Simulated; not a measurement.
# SiHCl (triplet): the correlation ladder at distance Cl1–H2 along a hydrogen transfer = 1.447 Å, 6-31G

Aim: climb from Hartree-Fock through coupled cluster and multireference methods for SiHCl (triplet) at one geometry and basis, and see what each rung misses.

Program: an electronic-structure code, Gaussian basis. Level of theory: 6-31G, core rule «outside noble gas», up to 10 orbitals frozen. These are calculated values, not measurements.

Plan: UHF; CCSD(T) on ROHF; CCSD(T) on UHF; BCCD(T) on ROHF; CISD; CCSDT(Q) on ROHF; CCSDT(Q) on UHF; CCSDTQ on ROHF; CCSDTQ on UHF; CASSCF and MRCISD+Q, 4 electrons in 4 orbitals; CASSCF and NEVPT2, 4 electrons in 4 orbitals; CASSCF and MRCISD+Q, 12 electrons in 9 orbitals; CASSCF and MRCISD+Q(relaxed), 12 electrons in 9 orbitals; CASSCF and NEVPT2, 12 electrons in 9 orbitals; Full CI.

### 1 The system

The geometry derives from fragments relaxed apart (PBE0/def2-TZVP) and kept rigid, so it is no stationary point. A hydrogen atom is moved between rigid fragments.

3 atoms, charge 0, spin multiplicity 3.

Atoms are counted from 1 here; the program's logs count them from 0.

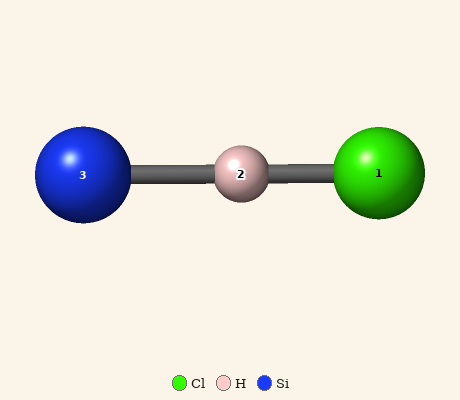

The structure; chlorine green, hydrogen pink, silicon blue; atoms are numbered from 1 in the order of the file.

In the tables R marks a restricted open-shell determinant and U an unrestricted one; 'pair' is the active space of 4 electrons in 4 orbitals; 'valence' is the active space of 12 electrons in 9 orbitals; energies count from the table's Hartree-Fock row.

### 2 UHF

The input, in.yaml:

```yaml
crystal:
  periodic: [false, false, false]
  atoms:
    - {symbol: Cl, position_ang: [0.000000, 0.000000, -1.519667]}
    - {symbol: H, position_ang: [0.000000, 0.000000, -0.072667]}
    - {symbol: Si, position_ang: [0.000000, 0.000000, 1.592333]}
basis:
  gaussian: {orbitals: 6-31G}
magnetization: {spin_polarized: true, initial_magnetization: 2}
hamiltonian: {xc: hf}
output: {orbitals: {seedname: orbitals}}
```

Launch:

```bash
$ dft run in.yaml --threads 1 --pin off --events-out ev --progress --plain --max-ram 3968MiB --backend cpu
```

Standard output:

```text
Functional definition: HF
  name "HF"
  cite "Fock, Z. Phys. 61, 126 (1930) doi:10.1007/BF01340294"
  parent pbe
  exchange = exact_x
  correlation = 0
312 factors; integrals over basis functions are off by at most 2.9e-4 eV
mean field evaluation 1: about -20375.9081 eV, gradient 9.2e0 eV
mean field evaluation 2: about -20375.9119 eV, gradient 9.2e0 eV
mean field evaluation 4: about -20376.8379 eV, gradient 1.2e0 eV
mean field evaluation 8: about -20376.8671 eV, gradient 4.8e-2 eV
mean field evaluation 16: about -20376.6024 eV, gradient 8.3e-1 eV
mean field evaluation 32: about -20376.2747 eV, gradient 3.2e0 eV
mean field -20376.86718766 eV, -748.8360572099 hartree, gradient 1.1e-5 eV, S^2 2.016616; 1 other end points of the search recorded, 0 dependent functions left out
reference -20376.86718766 eV, -748.8360572099 hartree; 17, 15 occupied and 11, 13 virtual orbitals, 312 factors
Total energy: -20376.86718766 eV, -748.8360572099 hartree
```

It took 0.79 s on 1 thread of AMD EPYC 7R13, shared host.

From the report: ⟨S²⟩ of the determinant 2.017 (pure triplet: 2.00).

### 3 CCSD(T) on ROHF

Edit in.yaml of step 2 so:

```diff
@@ -8,4 +8,3 @@
   gaussian: {orbitals: 6-31G}
-magnetization: {spin_polarized: true, initial_magnetization: 2}
-hamiltonian: {xc: hf}
-output: {orbitals: {seedname: orbitals}}
+magnetization: {spin_polarized: false, initial_magnetization: 2}
+correlation: {method: ccsd_t, electrons: outside_noble_gas}
```

Launched as before.

Standard output, cut to the lines that bear on the results:

```text
Functional definition: HF
  name "HF"
  cite "Fock, Z. Phys. 61, 126 (1930) doi:10.1007/BF01340294"
  parent pbe
[...]
312 factors; integrals over basis functions are off by at most 2.9e-4 eV
[...]
mean field -20376.77210643 eV, -748.8325630391 hartree, gradient 6.5e-6 eV, S^2 2.000000; 9 other end points of the search recorded, 0 dependent functions left out
[...]
determinant -20376.77210643 eV, -748.8325630391 hartree, with singles and doubles -20379.27648238 eV, -748.9245971579 hartree
determinant -20376.32253315 eV, -748.8160415257 hartree, with singles and doubles -20378.94954008 eV, -748.9125822499 hartree
determinant -20376.77210643 eV, -748.8325630391 hartree, with singles and doubles -20379.27662020 eV, -748.9246022227 hartree
determinant -20376.32253315 eV, -748.8160415257 hartree, with singles and doubles -20378.94937500 eV, -748.9125761834 hartree
10 core orbitals not correlated: weight in the atoms' cores, before any rotation towards them, 1.000 or more for the frozen orbitals, at most 0.000 for the correlated occupied ones
reference -20376.77210643 eV, -748.8325630391 hartree; 7, 5 occupied and 11, 13 virtual orbitals, 312 factors
second order -1.95608127 eV of doubles, -0.04350000 eV of singles
cycle   1  -2.50451040 eV  change    3.4e-6 eV  update   1.8e-6
perturbative correction -0.03610974 eV, -0.0013270083 hartree
Total energy: -20379.31272657 eV, -748.9259291072 hartree
```

Run time: 1.7 s. Hardware: 1 thread of AMD EPYC 7R13, shared host.

From the report: correlation -2.5406 eV; T1 0.016; largest double amplitude 0.07.

### 4 CCSD(T) on UHF

Edit in.yaml of step 3 so:

```diff
@@ -8,3 +8,3 @@
   gaussian: {orbitals: 6-31G}
-magnetization: {spin_polarized: false, initial_magnetization: 2}
+magnetization: {spin_polarized: true, initial_magnetization: 2}
 correlation: {method: ccsd_t, electrons: outside_noble_gas}
```

Launched as before.

Standard output, cut to the lines that bear on the results:

```text
Functional definition: HF
  name "HF"
  cite "Fock, Z. Phys. 61, 126 (1930) doi:10.1007/BF01340294"
  parent pbe
[...]
312 factors; integrals over basis functions are off by at most 2.9e-4 eV
[...]
mean field -20376.86718766 eV, -748.8360572099 hartree, gradient 1.1e-6 eV, S^2 2.016616; 7 other end points of the search recorded, 0 dependent functions left out
determinant -20376.86718766 eV, -748.8360572099 hartree, with singles and doubles -20379.27865469 eV, -748.9246769888 hartree
determinant -20376.44657869 eV, -748.8206001154 hartree, with singles and doubles -20378.94384951 eV, -748.9123731251 hartree
determinant -20376.86718766 eV, -748.8360572099 hartree, with singles and doubles -20379.27876108 eV, -748.9246808984 hartree
determinant -20376.44657869 eV, -748.8206001154 hartree, with singles and doubles -20378.94794567 eV, -748.9125236562 hartree
10 core orbitals not correlated: weight in the atoms' cores, before any rotation towards them, 1.000 or more for the frozen orbitals, at most 0.000 for the correlated occupied ones
reference -20376.86718766 eV, -748.8360572099 hartree; 7, 5 occupied and 11, 13 virtual orbitals, 312 factors
second order -1.87892320 eV of doubles, -0.00000000 eV of singles
cycle   1  -2.41157028 eV  change    3.1e-6 eV  update   1.7e-6
perturbative correction -0.03402191 eV, -0.0012502822 hartree
Total energy: -20379.31277985 eV, -748.9259310652 hartree
```

Run time: 1.4 s. Hardware: 1 thread of AMD EPYC 7R13, shared host.

From the report: ⟨S²⟩ of the determinant 2.017 (pure triplet: 2.00); correlation -2.4456 eV; T1 0.013; largest double amplitude 0.07.

### 5 BCCD(T) on ROHF

Edit in.yaml of step 4 so:

```diff
@@ -8,3 +8,3 @@
   gaussian: {orbitals: 6-31G}
-magnetization: {spin_polarized: true, initial_magnetization: 2}
-correlation: {method: ccsd_t, electrons: outside_noble_gas}
+magnetization: {spin_polarized: false, initial_magnetization: 2}
+correlation: {method: bccd_t, electrons: outside_noble_gas}
```

Same command.

Standard output, cut to the lines that bear on the results:

```text
Functional definition: HF
  name "HF"
  cite "Fock, Z. Phys. 61, 126 (1930) doi:10.1007/BF01340294"
  parent pbe
[...]
312 factors; integrals over basis functions are off by at most 2.9e-4 eV
[...]
mean field -20376.77210643 eV, -748.8325630391 hartree, gradient 6.5e-6 eV, S^2 2.000000; 9 other end points of the search recorded, 0 dependent functions left out
[...]
determinant -20376.77210643 eV, -748.8325630391 hartree, with singles and doubles -20379.27648238 eV, -748.9245971579 hartree
determinant -20376.32253315 eV, -748.8160415257 hartree, with singles and doubles -20378.94954008 eV, -748.9125822499 hartree
determinant -20376.77210643 eV, -748.8325630391 hartree, with singles and doubles -20379.27662020 eV, -748.9246022227 hartree
determinant -20376.32253315 eV, -748.8160415257 hartree, with singles and doubles -20378.94937500 eV, -748.9125761834 hartree
10 core orbitals not correlated: weight in the atoms' cores, before any rotation towards them, 1.000 or more for the frozen orbitals, at most 0.000 for the correlated occupied ones
reference -20376.77210643 eV, -748.8325630391 hartree; 7, 5 occupied and 11, 13 virtual orbitals, 312 factors
second order -1.95608127 eV of doubles, -0.04350000 eV of singles
cycle   1  -2.50384183 eV  change    6.7e-4 eV  update   7.3e-3
[...]
cycle   8  -2.49950342 eV  change   -4.1e-6 eV  update   9.7e-6
perturbative correction -0.04090297 eV, -0.0015031564 hartree
Total energy: -20379.31251282 eV, -748.9259212520 hartree
```

Run time: 1.3 s. Hardware: 1 thread of AMD EPYC 7R13, shared host.

From the report: correlation -2.5404 eV; largest double amplitude 0.07.

### 6 CISD

Edit in.yaml of step 5 so:

```diff
@@ -9,2 +9,2 @@
 magnetization: {spin_polarized: false, initial_magnetization: 2}
-correlation: {method: bccd_t, electrons: outside_noble_gas}
+correlation: {active_space: {ras: {orbitals: [5, 2, 11], electrons: 12, max_holes: 2, max_particles: 2}, fixed_orbitals: true}}
```

Launched as before.

Standard output:

```text
Functional definition: HF
  name "HF"
  cite "Fock, Z. Phys. 61, 126 (1930) doi:10.1007/BF01340294"
  parent pbe
  exchange = exact_x
  correlation = 0
312 factors; integrals over basis functions are off by at most 2.9e-4 eV
mean field evaluation 1: about -20375.7860 eV, gradient 1.2e1 eV
mean field evaluation 2: about -20375.7890 eV, gradient 1.2e1 eV
mean field evaluation 4: about -20376.7634 eV, gradient 8.0e-1 eV
mean field evaluation 8: about -20376.7721 eV, gradient 2.6e-3 eV
mean field evaluation 16: about -20376.7721 eV, gradient 1.2e-4 eV
mean field evaluation 32: about -20376.7669 eV, gradient 1.7e-1 eV
mean field -20376.77210643 eV, -748.8325630391 hartree, gradient 6.5e-6 eV, S^2 2.000000; 9 other end points of the search recorded, 0 dependent functions left out
reference -20376.77210643 eV, -748.8325630391 hartree; 17, 15 occupied and 11, 13 virtual orbitals, 312 factors
state -20379.17071787 eV, -748.9207103836 hartree
Total energy: -20379.17071787 eV, -748.9207103836 hartree
```

Wall time 1 s (1 thread of AMD EPYC 7R13, shared host).

From the report: 7,516 determinants.

### 7 CCSDT(Q) on ROHF

Edit in.yaml of step 6 so:

```diff
@@ -9,2 +9,2 @@
 magnetization: {spin_polarized: false, initial_magnetization: 2}
-correlation: {active_space: {ras: {orbitals: [5, 2, 11], electrons: 12, max_holes: 2, max_particles: 2}, fixed_orbitals: true}}
+correlation: {method: ccsdt_q, electrons: outside_noble_gas}
```

Launched as before.

Standard output, cut to the lines that bear on the results:

```text
Functional definition: HF
  name "HF"
  cite "Fock, Z. Phys. 61, 126 (1930) doi:10.1007/BF01340294"
  parent pbe
[...]
538 factors; integrals over basis functions are off by at most 7.4e-8 eV
[...]
mean field -20376.77222487 eV, -748.8325673915 hartree, gradient 6.5e-6 eV, S^2 2.000000; 8 other end points of the search recorded, 0 dependent functions left out
[...]
determinant -20376.77222487 eV, -748.8325673915 hartree, with singles and doubles -20379.27659180 eV, -748.9246011788 hartree
determinant -20376.32264264 eV, -748.8160455494 hartree, with singles and doubles -20378.94964345 eV, -748.9125860487 hartree
determinant -20376.77222487 eV, -748.8325673915 hartree, with singles and doubles -20379.27672953 eV, -748.9246062403 hartree
determinant -20376.32264264 eV, -748.8160455494 hartree, with singles and doubles -20378.94947827 eV, -748.9125799783 hartree
[...]
10 core orbitals not correlated: weight in the atoms' cores, before any rotation towards them, 1.000 or more for the frozen orbitals, at most 0.000 for the correlated occupied ones
reference -20376.77222487 eV, -748.8325673915 hartree; 7, 5 occupied and 11, 13 virtual orbitals, 538 factors
second order -1.95612322 eV of doubles, -0.04350048 eV of singles
cycle   1  -2.31737342 eV  change   -3.2e-1 eV  update   6.4e-2
[...]
cycle  18  -2.55051860 eV  change    1.5e-7 eV  update   1.2e-6
perturbative correction -0.00130845 eV, -0.0000480846 hartree
Total energy: -20379.32405191 eV, -748.9263453057 hartree
```

It took 5.5 s on 1 thread of AMD EPYC 7R13, shared host.

From the report: correlation -2.5518 eV; T1 0.016; largest double amplitude 0.07.

### 8 CCSDT(Q) on UHF

Edit in.yaml of step 7 so:

```diff
@@ -8,3 +8,3 @@
   gaussian: {orbitals: 6-31G}
-magnetization: {spin_polarized: false, initial_magnetization: 2}
+magnetization: {spin_polarized: true, initial_magnetization: 2}
 correlation: {method: ccsdt_q, electrons: outside_noble_gas}
```

The command is unchanged.

Standard output, cut to the lines that bear on the results:

```text
Functional definition: HF
  name "HF"
  cite "Fock, Z. Phys. 61, 126 (1930) doi:10.1007/BF01340294"
  parent pbe
[...]
538 factors; integrals over basis functions are off by at most 7.4e-8 eV
[...]
mean field -20376.86730644 eV, -748.8360615750 hartree, gradient 1.4e-6 eV, S^2 2.016616; 7 other end points of the search recorded, 0 dependent functions left out
determinant -20376.86730644 eV, -748.8360615750 hartree, with singles and doubles -20379.27876419 eV, -748.9246810126 hartree
determinant -20376.44669459 eV, -748.8206043747 hartree, with singles and doubles -20378.94395194 eV, -748.9123768896 hartree
determinant -20376.86730644 eV, -748.8360615750 hartree, with singles and doubles -20379.27887088 eV, -748.9246849334 hartree
determinant -20376.44669459 eV, -748.8206043747 hartree, with singles and doubles -20378.94804835 eV, -748.9125274299 hartree
10 core orbitals not correlated: weight in the atoms' cores, before any rotation towards them, 1.000 or more for the frozen orbitals, at most 0.000 for the correlated occupied ones
reference -20376.86730644 eV, -748.8360615750 hartree; 7, 5 occupied and 11, 13 virtual orbitals, 538 factors
second order -1.87896161 eV of doubles, -0.00000000 eV of singles
cycle   1  -2.21271609 eV  change   -3.3e-1 eV  update   6.3e-2
[...]
cycle  18  -2.45567888 eV  change    1.7e-7 eV  update   9.7e-7
perturbative correction -0.00147980 eV, -0.0000543815 hartree
Total energy: -20379.32446512 eV, -748.9263604909 hartree
```

Wall time 4.5 s (1 thread of AMD EPYC 7R13, shared host).

From the report: ⟨S²⟩ of the determinant 2.017 (pure triplet: 2.00); correlation -2.4572 eV; T1 0.013; largest double amplitude 0.07.

### 9 CCSDTQ on ROHF

Edit in.yaml of step 8 so:

```diff
@@ -8,3 +8,3 @@
   gaussian: {orbitals: 6-31G}
-magnetization: {spin_polarized: true, initial_magnetization: 2}
-correlation: {method: ccsdt_q, electrons: outside_noble_gas}
+magnetization: {spin_polarized: false, initial_magnetization: 2}
+correlation: {method: ccsdtq, electrons: outside_noble_gas}
```

Launch:

```bash
$ dft run in.yaml --threads 2 --pin off --events-out ev --progress --plain --max-ram 23808MiB --backend cuda --devices 0, --max-vram 18GiB
```

Standard output, cut to the lines that bear on the results:

```text
Functional definition: HF
  name "HF"
  cite "Fock, Z. Phys. 61, 126 (1930) doi:10.1007/BF01340294"
  parent pbe
[...]
538 factors; integrals over basis functions are off by at most 7.4e-8 eV
[...]
mean field -20376.77222487 eV, -748.8325673915 hartree, gradient 6.5e-6 eV, S^2 2.000000; 9 other end points of the search recorded, 0 dependent functions left out
[...]
determinant -20376.77222487 eV, -748.8325673915 hartree, with singles and doubles -20379.27659184 eV, -748.9246011805 hartree
determinant -20376.32264264 eV, -748.8160455494 hartree, with singles and doubles -20378.94964437 eV, -748.9125860824 hartree
determinant -20376.77222487 eV, -748.8325673915 hartree, with singles and doubles -20379.27672963 eV, -748.9246062439 hartree
determinant -20376.32264264 eV, -748.8160455494 hartree, with singles and doubles -20378.94947863 eV, -748.9125799916 hartree
10 core orbitals not correlated: weight in the atoms' cores, before any rotation towards them, 1.000 or more for the frozen orbitals, at most 0.000 for the correlated occupied ones
reference -20376.77222487 eV, -748.8325673915 hartree; 7, 5 occupied and 11, 13 virtual orbitals, 538 factors
second order -1.95612322 eV of doubles, -0.04350048 eV of singles
cycle   1  -2.31737392 eV  change   -3.2e-1 eV  update   6.4e-2
[...]
cycle  21  -2.55216173 eV  change    2.4e-7 eV  update   1.1e-6
Total energy: -20379.32438659 eV, -748.9263576051 hartree
```

It took 21 s on 1 × H100 (card shared with other runs) with 2 threads of AMD EPYC 7R13, shared host; peak host memory 0.92 GiB.

From the report: correlation -2.5522 eV; T1 0.016; largest double amplitude 0.07.

### 10 CCSDTQ on UHF

Edit in.yaml of step 9 so:

```diff
@@ -8,3 +8,3 @@
   gaussian: {orbitals: 6-31G}
-magnetization: {spin_polarized: false, initial_magnetization: 2}
+magnetization: {spin_polarized: true, initial_magnetization: 2}
 correlation: {method: ccsdtq, electrons: outside_noble_gas}
```

Launched as before.

Standard output, cut to the lines that bear on the results:

```text
Functional definition: HF
  name "HF"
  cite "Fock, Z. Phys. 61, 126 (1930) doi:10.1007/BF01340294"
  parent pbe
[...]
538 factors; integrals over basis functions are off by at most 7.4e-8 eV
[...]
mean field -20376.86730644 eV, -748.8360615750 hartree, gradient 1.4e-6 eV, S^2 2.016616; 7 other end points of the search recorded, 0 dependent functions left out
determinant -20376.86730644 eV, -748.8360615750 hartree, with singles and doubles -20379.27876422 eV, -748.9246810138 hartree
determinant -20376.44669459 eV, -748.8206043747 hartree, with singles and doubles -20378.94395225 eV, -748.9123769008 hartree
determinant -20376.86730644 eV, -748.8360615750 hartree, with singles and doubles -20379.27887080 eV, -748.9246849304 hartree
determinant -20376.44669459 eV, -748.8206043747 hartree, with singles and doubles -20378.94804840 eV, -748.9125274316 hartree
10 core orbitals not correlated: weight in the atoms' cores, before any rotation towards them, 1.000 or more for the frozen orbitals, at most 0.000 for the correlated occupied ones
reference -20376.86730644 eV, -748.8360615750 hartree; 7, 5 occupied and 11, 13 virtual orbitals, 538 factors
second order -1.87896161 eV of doubles, -0.00000000 eV of singles
cycle   1  -2.21271660 eV  change   -3.3e-1 eV  update   6.3e-2
[...]
cycle  21  -2.45724114 eV  change    1.7e-7 eV  update   1.3e-6
Total energy: -20379.32454758 eV, -748.9263635214 hartree
```

Wall time 33 s (1 × H100 (card shared with other runs) with 2 threads of AMD EPYC 7R13, shared host); peak host memory 0.92 GiB.

From the report: ⟨S²⟩ of the determinant 2.017 (pure triplet: 2.00); correlation -2.4572 eV; T1 0.013; largest double amplitude 0.07.

### 11 CASSCF and MRCISD+Q, 4 electrons in 4 orbitals

Edit in.yaml of step 10 so:

```diff
@@ -8,3 +8,3 @@
   gaussian: {orbitals: 6-31G}
-magnetization: {spin_polarized: true, initial_magnetization: 2}
-correlation: {method: ccsdtq, electrons: outside_noble_gas}
+magnetization: {spin_polarized: false, initial_magnetization: 2}
+correlation: {method: fic_mrcisd_q, electrons: outside_noble_gas, active_space: {window: {electrons: 4, orbitals: 4}}}
```

Launch:

```bash
$ dft run in.yaml --threads 1 --pin off --events-out ev --progress --plain --max-ram 3968MiB --backend cpu
```

Standard output, cut to the lines that bear on the results:

```text
Functional definition: HF
  name "HF"
  cite "Fock, Z. Phys. 61, 126 (1930) doi:10.1007/BF01340294"
  parent pbe
[...]
312 factors; integrals over basis functions are off by at most 2.9e-4 eV
[...]
mean field -20376.77210643 eV, -748.8325630391 hartree, gradient 6.5e-6 eV, S^2 2.000000; 9 other end points of the search recorded, 0 dependent functions left out
reference -20376.77210643 eV, -748.8325630391 hartree; 17, 15 occupied and 11, 13 virtual orbitals, 312 factors
state -20377.25669985 eV, -748.8503715189 hartree
contracted CI cycle   1: correlation 0.00000000 eV, 0.0000000000 hartree, residual 9.45e0 eV
contracted CI cycle   2: correlation -1.82415414 eV, -0.0670364283 hartree, residual 2.03e0 eV
contracted CI cycle   3: correlation -1.93712923 eV, -0.0711881862 hartree, residual 5.85e-1 eV
contracted CI cycle   4: correlation -1.94589903 eV, -0.0715104702 hartree, residual 2.09e-1 eV
contracted CI cycle   5: correlation -1.94722702 eV, -0.0715592731 hartree, residual 8.41e-2 eV
contracted CI cycle   6: correlation -1.94747983 eV, -0.0715685637 hartree, residual 3.88e-2 eV
contracted CI cycle   7: correlation -1.94752559 eV, -0.0715702453 hartree, residual 1.65e-2 eV
contracted CI cycle   8: correlation -1.94753377 eV, -0.0715705458 hartree, residual 6.21e-3 eV
contracted CI cycle   9: correlation -1.94753475 eV, -0.0715705819 hartree, residual 2.25e-3 eV
contracted CI cycle  10: correlation -1.94753489 eV, -0.0715705871 hartree, residual 8.60e-4 eV
state -20377.25669985 eV, -748.8503715189 hartree; corrected -20379.31227407 eV, -748.9259124780 hartree
Total energy: -20379.31227407 eV, -748.9259124780 hartree
```

It took 1.6 s on 1 thread of AMD EPYC 7R13, shared host.

From the report: 18 determinants; active occupations 1.97, 1.00, 1.00, 0.03.

[end of part 1 of 2]
